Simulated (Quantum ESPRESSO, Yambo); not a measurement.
# RbBr (Fm-3m): G0W0 with Yambo, start to end, part 2 of 2

Aim: the G0W0 gap of RbBr (Fm-3m) on PBE, step by step.

Quantum ESPRESSO 7.5 and Yambo 5.3.0; PBE and many-body steps on it, plane waves. Known limits of the many-body steps: not at the basis limit; no spin-orbit coupling.

So far. Step 2 (Ground state): The gap is direct, at Γ. Step 3 (Bands along the symmetry lines): The gap is 4.364 eV, as in the run before at this level.

The database entry behind the starting cell differs from later determinations by our own check (about 0.5 % short), so it need not match the best structure at ambient conditions.

### Step 4. Empty states on the mesh, 4×4×4 mesh, 131 bands

Level of this step: DFT, PBE, plane waves, norm-conserving pseudopotentials (Quantum ESPRESSO).

The sums over transitions need many empty states on a uniform mesh; this step solves for them.

pw.in

```
&control
  calculation = 'nscf'
  prefix = 'x'
  outdir = 'o'
  pseudo_dir = 'pseudo'
/
&system
  ibrav = 0
  nat = 2
  ntyp = 2
  ecutwfc = 76.0
  nbnd = 131
  force_symmorphic = .true.
/
&electrons
  conv_thr = 1e-9
  electron_maxstep = 80
  diago_full_acc = .true.
  diago_thr_init = 5e-6
/
ATOMIC_SPECIES
  Rb 85.468 Rb.upf
  Br 79.904 Br.upf
CELL_PARAMETERS angstrom
  0.0000000000 3.4270000000 3.4270000000
  3.4270000000 0.0000000000 3.4270000000
  3.4270000000 3.4270000000 -0.0000000000
ATOMIC_POSITIONS crystal
  Rb 0.0000000000 0.0000000000 0.0000000000
  Br 0.5000000000 0.5000000000 0.5000000000
K_POINTS automatic
  4 4 4 0 0 0
```

The run is started by

```
$ OMP_NUM_THREADS=1 mpirun -n 4 pw.x -nk 4 -in pw.in > pw.out
```

What it wrote:

```text
[banner, memory and clock lines left out]
Program PWSCF v.7.5 starts

     Atomic positions and unit cell read from directory:
     o/x.save/

     Message from routine setup:
     using ibrav=0 with symmetry is DISCOURAGED, use correct ibrav instead

     G-vector sticks info

     bravais-lattice index     =            0
     lattice parameter (alat)  =       9.1586  a.u.
     unit-cell volume          =     543.2114 (a.u.)^3
     number of atoms/cell      =            2
     number of atomic types    =            2
     number of electrons       =        26.00
     number of Kohn-Sham states=          131
     kinetic-energy cutoff     =      76.0000  Ry
     charge density cutoff     =     304.0000  Ry
     Exchange-correlation= PBE
                           (   1   4   3   4   0   0   0)

     celldm(1)=   9.158576  celldm(2)=   0.000000  celldm(3)=   0.000000
     celldm(4)=   0.000000  celldm(5)=   0.000000  celldm(6)=   0.000000

     crystal axes: (cart. coord. in units of alat)
               a(1) = (   0.000000   0.707107   0.707107 )
               a(2) = (   0.707107   0.000000   0.707107 )
               a(3) = (   0.707107   0.707107  -0.000000 )

     reciprocal axes: (cart. coord. in units 2 pi/alat)
               b(1) = ( -0.707107  0.707107  0.707107 )
               b(2) = (  0.707107 -0.707107  0.707107 )
               b(3) = (  0.707107  0.707107 -0.707107 )
     Pseudo is Norm-conserving + core correction, Zval =  9.0
     Generated using ONCVPSP code by D. R. Hamann
     Using radial grid of 2308 points,  6 beta functions with:
     Pseudo is Norm-conserving + core correction, Zval = 17.0
     Generated using ONCVPSP code by D. R. Hamann
     Using radial grid of 1098 points,  6 beta functions with:
     Rb                9.00    85.46800     Rb( 1.00)
     Br               17.00    79.90400     Br( 1.00)

     48 Sym. Ops., with inversion, found

   Cartesian axes

     site n.     atom                  positions (alat units)
         1        Rb     tau(   1) = (   0.0000000   0.0000000   0.0000000  )
         2        Br     tau(   2) = (   0.7071068   0.7071068   0.7071068  )

     number of k points=     8
                       cart. coord. in units 2pi/alat
        k(    1) = (   0.0000000   0.0000000   0.0000000), wk =   0.0312500
        k(    2) = (   0.1767767   0.1767767  -0.1767767), wk =   0.2500000
        k(    3) = (  -0.3535534  -0.3535534   0.3535534), wk =   0.1250000
[...]
k(    7) = (  -0.7071068   0.0000000   0.0000000), wk =   0.0937500
        k(    8) = (  -0.7071068   0.3535534   0.0000000), wk =   0.1875000

     Dense  grid:    48671 G-vectors     FFT dimensions: (  54,  54,  54)

     The potential is recalculated from file :
     o/x.save/charge-density

     Starting wfcs are   14 randomized atomic wfcs +  117 random wfcs

     Band Structure Calculation

     End of band structure calculation

          k = 0.0000 0.0000 0.0000 (  5985 PWs)   bands (ev):

   -55.9826 -55.9826 -55.9807 -55.9807 -55.9807 -22.2901 -10.0526  -6.3615
    -6.3615  -6.3615   2.1322   2.1322   2.1322   6.4965   9.4189   9.4189
     9.4189  10.3081  10.3081  13.1143  17.9700  17.9700  17.9700  18.2752
[...]
[... 5 further rows ...]
[...]
73.3939  73.3939  75.6632

          k = 0.1768 0.1768-0.1768 (  6072 PWs)   bands (ev):

[...]
[... 5 further rows ...]
[...]
72.7420  72.7420  73.8757

          k =-0.3536-0.3536 0.3536 (  6116 PWs)   bands (ev):

[...]
46.1279  46.1888  46.2049  49.0310  49.9487  51.7198  51.7198  52.7416
     [... 5 further rows ...]
    69.1494  69.4130  69.6386  69.6386  70.1184  73.1946  73.1946  74.0750
    74.0750  74.2586  74.3594

          k = 0.3536 0.0000 0.0000 (  6102 PWs)   bands (ev):

     [... further k-points ...]

     highest occupied, lowest unoccupied level (ev):     2.1322    6.4965

     XML data file, pseudopotentials, collected wavefunctions
```

The job ended after 18 s (4 MPI ranks of Arm Neoverse V1, shared host; peak memory 0.49 GiB; 72 s of CPU time).

This step gave:

```
gap                                                           : 4.364 eV
k of the valence top                                          : 0, 0, 0
k of the conduction bottom                                    : 0, 0, 0
least direct gap                                              : 4.364 eV
k points computed                                             : 8
lowest point of the top converged band, above the valence top : 70.4349 eV
```

On this mesh the gap is 4.364 eV.

### Step 5. Conversion and set-up

This step: Yambo 5.3.0; conversion and set-up on PBE, plane waves, norm-conserving pseudopotentials.

The states are converted to the many-body program's format and the q mesh is built.

The run is started by

```
$ (cd o/x.save; p2y > p2y.log; mv SAVE ../..); yambo > setup.log
```

What it wrote:

```text
 Yambo, version 5.3.0

 [02] CORE Variables Setup
 =========================

  [02.01] Unit cells
  ==================

  Cell kind             :  FCC
  Atoms in the cell     :  Rb  Br
  number of Rb atoms    :  1
  number of Br atoms    :  1

  List of atomic masses
  Mass of Rb    :  85.46800
  Mass of Br    :  79.90400

  List of atomic coordinates    : [cc]
  Rb1       :  0.000000  0.000000  0.000000  order 1
  Br1       :  6.476091  6.476091  6.476091  order 2

  Alat factors          :  6.476091  6.476091  6.476091 [a.u.]
  Direct lattice volume :  543.2114 [a.u.]
  Direct lattice vectors:  A[ 1 ]  A[ 2 ]  A[ 3 ]
   A[ 1 ]:  0.000000  1.000000  1.000000  [iru]
   0.000000  6.476091  6.476091  [cc]
   A[ 2 ]:  1.000000  0.000000  1.000000  [iru]
   6.476091  0.000000  6.476091  [cc]
   A[ 3 ]:  1.000000  1.000000 -0.000000  [iru]
   6.476091  6.476091 -0.000000  [cc]

  Recip. lattice volume :  0.456637 [a.u.]
  Recip. lattice vectors:  B[ 1 ]  B[ 2 ]  B[ 3 ]
   B[ 1 ]: -0.500000  0.500000  0.500000  [iku]
  -0.485106  0.485106  0.485106  [cc]
   B[ 2 ]:  0.500000 -0.500000  0.500000  [iku]
   0.485106 -0.485106  0.485106  [cc]
   B[ 3 ]:  0.500000  0.500000 -0.500000  [iku]
   0.485106  0.485106 -0.485106  [cc]

  [02.02] Symmetries
  ==================

  Inversion symmetry    : yes
  Spatial inversion     : yes
  Inversion index       :  25
  K-space Time-reversal : no
  Magnetic symmetries   : no
  Group table correct   : yes
  Symmetries units      :  [cc]

   [S  1]:   1.0000      0.27213E-16  0.27213E-16  0.27213E-16   1.0000     -0.27213E-16 -0.27213E-16 -0.27213E-16   1.0000
   [S  2]:  -1.0000     -0.27213E-16  0.27213E-16 -0.27213E-16  -1.0000     -0.27213E-16  0.27213E-16  0.27213E-16   1.0000
   [S  3]:  -1.0000      0.27213E-16 -0.27213E-16 -0.27213E-16   1.0000      0.27213E-16  0.27213E-16 -0.27213E-16  -1.0000
[...]
[... 36 further rows ...]
   [S 47]:  0.27213E-16   1.0000     -0.27213E-16 -0.27213E-16  0.27213E-16  -1.0000       1.0000     -0.27213E-16  0.27213E-16
   [S 48]:  0.27213E-16  -1.0000      0.27213E-16 -0.27213E-16 -0.27213E-16   1.0000       1.0000      0.27213E-16 -0.27213E-16

  [02.03] Reciprocal space
  ========================

  nG shells         :   433
  nG charge         :   48671
  nG WFs            :   7290
  nC WFs            :   6116
  G-vecs. in first 43 shells:  [ Number ]
     1    9   15   27   51   59   65   89  113
    137   169   181   229   259   283   307   331   339
    387   411   459   531   537   561   609   645   701
[...]
1139  1211  1243  1291  1363  1411  1459
  ...
  Shell energy in first 43 shells:  [ mHa ]
[...]
6000.87      6118.53      6589.19      6942.18      7530.50      7883.49      8001.16      8471.81      8824.80
[...]
K/Q-points units:
  rlu = crystal or reduced units; cc = cartesian coordinates; iku = interal k-units

  K [1]          [rlu]:  0.000000  0.000000  0.000000
         WF components:   5985
  K [2]          [rlu]: -0.81030E-17 -0.81030E-17  0.25000
         WF components:   6072
  K [3]          [rlu]:  0.16206E-16  0.16206E-16 -0.50000
         WF components:   6116
  K [4]          [rlu]:  0.32852E-17  0.25000      0.25000
         WF components:   6102
  K [5]          [rlu]:  0.23457E-16  0.25000     -0.50000
         WF components:   6070
  [... 2 further k-points ...]
  K [8]          [rlu]:  0.250000 -0.500000 -0.250000
         WF components:   6032

  [02.05] Energies & Occupations
  ==============================

  [X] === General ===
  [X] Electronic Temperature                        :  0.000000  0.000000 [eV K]
  [X] Bosonic    Temperature                        :  0.000000  0.000000 [eV K]
  [X] Finite Temperature mode                       : no
  [X] El. density                                   :  0.32300E+24 [cm-3]
  [X] Fermi Level                                   :  2.132238 [eV]

  [X] === Gaps and Widths ===
  [X] Conduction Band Min                           :  4.364251 [eV]
  [X] Valence Band Max                              :  0.000000 [eV]
  [X] Filled Bands                                  :  13
  [X] Empty Bands                                   :   14  131
  [X] Direct Gap                                    :  4.364251 [eV]
  [X] Direct Gap localized at k                     :  1
  [X] Indirect Gap                                  :  4.364251 [eV]
  [X] Indirect Gap between kpts                     :  1  1
  [X] Last valence band width                       :  0.354275 [eV]
  [X] 1st conduction band width                     :  2.722711 [eV]

  E @ K [1]:  [eV]
  -58.11487 -58.11487 -58.11291 -58.11291 -58.11291 -24.42232 -12.18480  -8.49377
   -8.4938      -8.4938     -0.10556E-08 -0.47986E-09   0.0000       4.3643       7.2866       7.2866
    7.28663   8.17591   8.17591  10.98203  15.83781  15.83781  15.83781  16.14291
[...]
occ @ K [1]
[...]
E @ K [2]:  [eV]
[...]
occ @ K [2]
[...]
E @ K [3]:  [eV]
[...]
occ @ K [3]
[...]
E @ K [4]:  [eV]
[...]
occ @ K [4]
[...]
E @ K [5]:  [eV]
[...]
occ @ K [5]
[...]
[... 2 further k-points ...]
  E @ K [8]:  [eV]
[...]
occ @ K [8]
[...]
0.000000  0.000000  0.000000  0.000000  0.000000  0.000000  0.000000  0.000000
   0.000000  0.000000  0.000000  0.000000  0.000000  0.000000  0.000000  0.000000

 [03] Transferred momenta grid and indexing
 ==========================================

 IBZ Q-points                                      :   8
 BZ  Q-points                                      :   64

 K/Q-points units:
 rlu = crystal or reduced units; cc = cartesian coordinates; iku = interal k-units

 Q [1]          [rlu]:  0.000000  0.000000  0.000000
 Q [2]          [rlu]:  0.20505E-16 -0.72508E-17  0.25000
 Q [3]          [rlu]: -0.41010E-16  0.14502E-16 -0.50000
[...]
Q [7]          [rlu]: -0.63786E-16 -0.50000     -0.50000
 Q [8]          [rlu]:  0.250000 -0.500000 -0.250000

  [03.01] X indexes
  =================

   [03.01.01] Sigma indexes
   ========================

 [06] Game Over & Game summary
```

### Step 6. Screening and self-energy, 4×4×4 mesh, 131 bands, screening to 149.7 eV

Now the one-shot GW correction: screening in the RPA, then the self-energy of the levels asked for.

This step: G0W0 on PBE, plane waves, norm-conserving pseudopotentials.

gw1.in

```
HF_and_locXC
gw0
dyson
ppa
em1d
rim_cut
RandQpts= 1000000
RandGvec= 1 RL
EXXRLvcs= 76 Ry
VXCRLvcs= 304 Ry
Chimod= "HARTREE"
% BndsRnXp
 1 | 131 |
%
NGsBlkXp= 11 Ry
% LongDrXp
 1 | 1 | 1 |
%
% GbndRnge
 1 | 131 |
%
DysSolver= "n"
ExtendOut
PPAPntXp= 27.21138 eV
% QPkrange
 1 | 1 | 12 | 15 |
%
```

The run is started by

```
$ OMP_NUM_THREADS=1 mpirun -n 4 yambo -F gw1.in -J gw1 -C gw1 > gw1.log
```

What it wrote:

```text
 Yambo, version 5.3.0

 [02] CORE Variables Setup
 =========================

  [... cell, symmetries and grids as in the set-up ...]

  [02.05] Energies & Occupations
  ==============================

  [X] === General ===
  [X] Electronic Temperature                        :  0.000000  0.000000 [eV K]
  [X] Bosonic    Temperature                        :  0.000000  0.000000 [eV K]
  [X] Finite Temperature mode                       : no
  [X] El. density                                   :  0.32300E+24 [cm-3]
  [X] Fermi Level                                   :  2.132238 [eV]

  [X] === Gaps and Widths ===
  [X] Conduction Band Min                           :  4.364251 [eV]
  [X] Valence Band Max                              :  0.000000 [eV]
  [X] Filled Bands                                  :  13
  [X] Empty Bands                                   :   14  131
  [X] Direct Gap                                    :  4.364251 [eV]
  [X] Direct Gap localized at k                     :  1
  [X] Indirect Gap                                  :  4.364251 [eV]
  [X] Indirect Gap between kpts                     :  1  1
  [X] Last valence band width                       :  0.354275 [eV]
  [X] 1st conduction band width                     :  2.722711 [eV]

 [03] Transferred momenta grid and indexing
 ==========================================

 IBZ Q-points                                      :   8
 BZ  Q-points                                      :   64

 K/Q-points units:
 rlu = crystal or reduced units; cc = cartesian coordinates; iku = interal k-units

 Q [1]          [rlu]:  0.000000  0.000000  0.000000
 Q [2]          [rlu]:  0.20505E-16 -0.72508E-17  0.25000
 Q [3]          [rlu]: -0.41010E-16  0.14502E-16 -0.50000
 Q [4]          [rlu]:  0.31893E-16  0.25000      0.25000
 Q [5]          [rlu]:  0.34809E-16  0.25000      0.50000
 Q [6]          [rlu]:  0.99473E-16  0.25000     -0.25000
 Q [7]          [rlu]: -0.63786E-16 -0.50000     -0.50000
 Q [8]          [rlu]:  0.250000 -0.500000 -0.250000

 [04] Coloumb potential Random Integration (RIM)
 ===============================================

  [04.01] RIM initialization
  ==========================

  * Diagonal components only detected *

  8 x (sBL volume)        :  0.057080 [a.u.]
  sBZ random points       :  1000000
  Points outside the sBZ  :   7968281
  RL volume               :  0.456637 [a.u.]
  Integrated volume       :  0.458454 [a.u.]

  [04.02] RIM integrals
  =====================

  Gamma point sphere radius             :  0.069841 [a.u.]
  Points outside the sphere             :   800476
  [Int_sBZ(q=0) 1/q^2]*(Vol_sBZ)^(-1/3) =:  7.776341
                                 should be <:  7.795600

  Summary of Coulomb integrals for non-metallic bands |Q|[au] RIM/Bare

  Q [1] 0.100000E-4 0.997530 * Q [2] 0.210057 1.069186
  Q [4] 0.242553 1.068537 * Q [6] 0.343022 1.029949
  Q [5] 0.402229 1.023412 * Q [3] 0.420114 1.020404
  Q [7] 0.485106 1.016961 * Q [8] 0.542365 1.013888

 [05] Dipoles
 ============

  [05.01] Setup: observables and procedures
  =========================================

 [06] Dynamic Dielectric Matrix (PPA)
 ====================================

 [WR./gw1//ndb.pp]---------------------------------------------------------------
  Brillouin Zone Q/K grids (IBZ/BZ)                :    8   64    8   64
  RL vectors                                       :   7343 [WF]
  Coulomb cutoff potential                         : none
  Electronic Temperature                           :  0.000000 [K]
  Bosonic    Temperature                           :  0.000000 [K]
  PPA    diel. fun.  energies                      : Perdew, Burke & Ernzerhof(X)+Perdew, Burke & Ernzerhof(C)
  wavefunctions                                    : Perdew, Burke & Ernzerhof(X)+Perdew, Burke & Ernzerhof(C)
  Global Gauge                                     : length
  X matrix size                                    :   339
  X band range                                     :    1  131
  X e/h energy range                               : -1.000000 -1.000000 [eV]
  X Time ordering                                  : R
  X Hxc Kernel                                     : HARTREE
  X Drude frequency                                :  0.000000  0.000000
  X poles                                          :  100.0000 [o/o]
  RL vectors in the sum                            :   7343
  [r,Vnl] included                                 : yes
  Field direction                                  :  0.577350E-5  0.577350E-5  0.577350E-5
  BZ energy Double Grid                            : no
  BZ energy DbGd points                            : 0
  BZ Q point size factor                           : -1.000000
  X Optical Averaged directions                    : none

 [07] Local Exchange-Correlation + Non-Local Fock
 ================================================

 [VXC] Plane waves :   48671
 [EXS] Plane waves :   6081

 QP @ state[ 1 ] K range:  1  1
 QP @ state[ 1 ] b range:  12  15

 [xc] Functional : Perdew, Burke & Ernzerhof(X)+Perdew, Burke & Ernzerhof(C)
 [xc] LIBXC used to calculate xc functional
  PP Number of Atomic Species                      :  2
  NLCC RL compoments                               :   48671
  PP Number of Atomic Species                      :  2
  NLCC RL compoments                               :   48671

 [xc] E_xc :  -16.27496 [Ha]
      E_xc :  -32.54992 [Ry]

  Local XC kind (lXC) : Perdew, Burke & Ernzerhof(X)+Perdew, Burke & Ernzerhof(C)
  Non-Local XC kind (nlXC) : Hartree-Fock

  Corrections @ K [1] :  [eV]
 <12|nlXC|12> = -19.41600  0.14104E-17 <12|lXC|12> = -14.22687 -0.94408E-16
 <13|nlXC|13> = -19.41607 -0.22266E-17 <13|lXC|13> = -14.22687 -0.18882E-15
 <14|nlXC|14> = -3.641019  0.90248E-18 <14|lXC|14> = -6.942251 -0.26004E-20
 <15|nlXC|15> = -3.253626  0.93747E-18 <15|lXC|15> = -7.444603 -0.94409E-16

 [08] Dyson equation: Newton solver
 ==================================

  [08.01] G0W0 (W PPA)
  ====================

  [  GW  ] Bands range     :    1  131
  [GW/PPA] G damping       :  0.100000 [eV]

  QP @ state[ 1 ] K range:  1  1
  QP @ state[ 1 ] b range:  12  15

   Sc/G bands                                       :    1  131
   Sc/G damping                                     :  0.100000 ev
   Sc bands terminator                              : no
   Sx RL components                                 :   6081

   QP @ state[ 1 ] K range                          :  1  1
   QP @ state[ 1 ] b range                          :  12  15
   GF energies kind                                 : Perdew, Burke & Ernzerhof(X)+Perdew, Burke & Ernzerhof(C)
   GF WF`s kind                                     : Perdew, Burke & Ernzerhof(X)+Perdew, Burke & Ernzerhof(C)
   Xs energies kind                                 : Perdew, Burke & Ernzerhof(X)+Perdew, Burke & Ernzerhof(C)
   Xs WF`s kind                                     : Perdew, Burke & Ernzerhof(X)+Perdew, Burke & Ernzerhof(C)

 [11] Game Over & Game summary
```

This step gave:

```
G0W0 gap on the points computed              : 7.505 eV
starting gap on the mesh                     : 4.364 eV
k of the valence top                         : 0, 0, 0
k of the conduction bottom                   : 0, 0, 0
least direct G0W0 gap on the computed points : 7.505 eV
Z at the valence top                         : 0.8262
Z at the conduction bottom                   : 0.8768
```

The gap on the mesh goes from 4.36 eV to 7.50 eV, a correction of +3.14 eV.

Limits: finite bands, cutoff and mesh; no spin-orbit coupling. v1 is the top filled band, c1 the lowest empty one. Levels before and after the correction, in eV, zero at the valence-band top of each column:

```tsv
	conduction bottom	valence top
Kohn-Sham	4.36	0.00
G0W0	7.50	0.00
```

```tsv
	level	energy (eV)
Kohn-Sham	Γ v2-v1	0.000
Kohn-Sham	Γ c1	4.364
Kohn-Sham	Γ c2	7.287
G0W0	Γ v2-v1	0.000
G0W0	Γ c1	7.505
G0W0	Γ c2	11.072
```

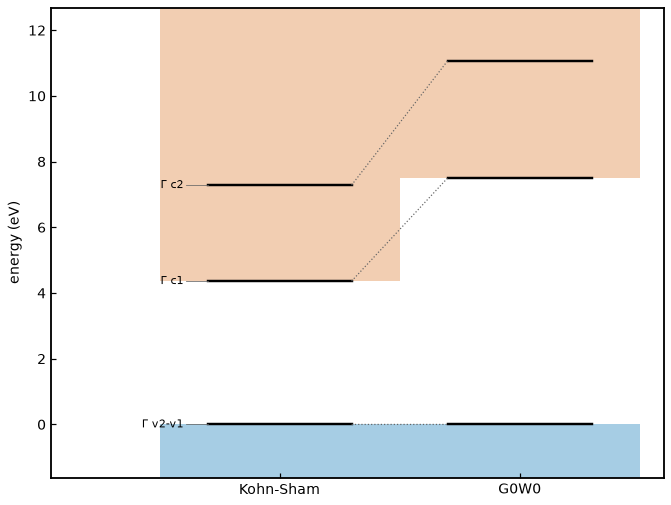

Levels before and after the correction. Shaded: valence and conduction bands.

### Step 7. Where the time went

Times are wall times on the hardware named with each run, good to a factor of about two.

```tsv
step	time	memory (GiB)
ground state	13 s	0.33
bands along the symmetry lines	13 s	0.27
empty states on the mesh	18 s	0.49
```

### Step 8. Outcome

| Quantity | Value |
| --- | --- |
| PBE gap | 4.36 eV, direct |
| G0W0 gap on the mesh | 7.50 eV |
| GW settings | 4×4×4 mesh, 131 bands, screening to 149.7 eV, Godby-Needs plasmon pole |
| known limits | not at the basis limit; no spin-orbit coupling |

G0W0 moves the gap on the mesh from 4.36 eV to 7.50 eV (+3.14 eV), with Z of 0.83 and 0.88 at the edges. Only 1 of the mesh's irreducible points was corrected, so a valley elsewhere could overtake. The dearest step here is «screening and self-energy». Bands and cutoff are finite, so the gap is not at the basis limit. The miss can reach some tenths of an eV and take either sign; the mesh is an error of its own. In the G0W0 run levels were corrected at 1 k point alone, so a gap called «on the mesh» is the least over those, and an edge elsewhere would be missed. The many-body steps are scalar-relativistic: spin-orbit coupling is not in them.

[Paths, hosts, dates, memory and timing lines, banners, echoed tables and standing remarks are left out of the program output.]

[Logs are printed without paths, hosts, clocks, repeated set-up lines and the standing remarks that a program may print on its own settings, such as how far it seeks lower states.]

[Runs of the session that timed out or met a known fault of the program may be left out.]

[Hosts, paths, dates, database ids (printed as entryN), source tags and the programs' standing remarks are cut or masked in the printed files.]
